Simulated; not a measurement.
# H_i in GaP: formation energy and charge states

An H interstitial, placed behind a P atom, on its antibonding side (H_i) in GaP (F4̄3m), in a supercell of 54 atoms, by PBEsol, at geometries from r²SCAN. Formation energies are given with chemical potentials of the pure elements. Each straight piece belongs to one charge state, whose charge is the slope; dots mark the transition levels.

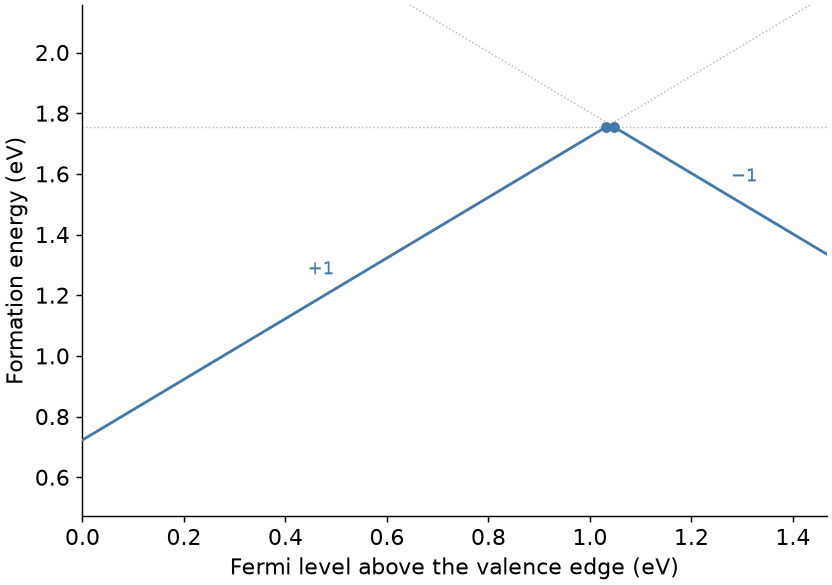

From the valence edge to the conduction edge the lowest charge state goes +1 → 0 → −1. The transition levels are ε(+1/0) = 1.03 eV and ε(0/−1) = 1.05 eV above the valence edge. The range of 0 is narrower than the shift that the finite-size corrections give these levels, so it is uncertain.

Charge states from +1 to −1 were run. Only this site was run; in some charge states another one may be lower. Charged states carry corrections for the periodic images and the potential's zero, of up to 0.16 eV. PBEsol gives a gap of 1.47 eV, probably less than the measured one, and it can misplace deep levels by several tenths of an eV. The chemical potential of H is that of the pure element; where a compound with the host's elements holds it more firmly, the true limit is lower, which raises all these energies alike and leaves the levels alone.

Unless a measurement is named, the values are calculated.

Wall times in the study that this comes from, which may hold more runs than are used here, all on 4 threads of Arm Neoverse V1, shared host:

| run | level | formula | atoms | charge | k-mesh | cutoff | wall time |
| --- | --- | --- | --- | --- | --- | --- | --- |
| SCF | PBEsol | Ga27P27H | 55 | -1 | 2×2×2 | 420 eV | 95 s |
| SCF | PBEsol, spin-polarised | Ga27P27H | 55 | 0 | 2×2×2 | 420 eV | 3.5 min |
| SCF | PBEsol | Ga27P27H | 55 | +1 | 2×2×2 | 420 eV | 90 s |
| SCF | PBEsol, spin-polarised | Ga27P27H | 55 | -1 | 2×2×2 | 420 eV | 3.9 min |
| SCF | PBEsol | GaP | 54 | 0 | 2×2×2 | 420 eV | 54 s |
| SCF and bands | PBEsol | GaP | 2 | 0 | 9×9×9 | 420 eV | 2.1 s |
| place-levels (post-processing) | PBEsol | Ga27P27H | 55 | 0 | – | – | 0.29 s |

Each time is that of one step. Some steps read the files of earlier runs, which need not all be listed here.
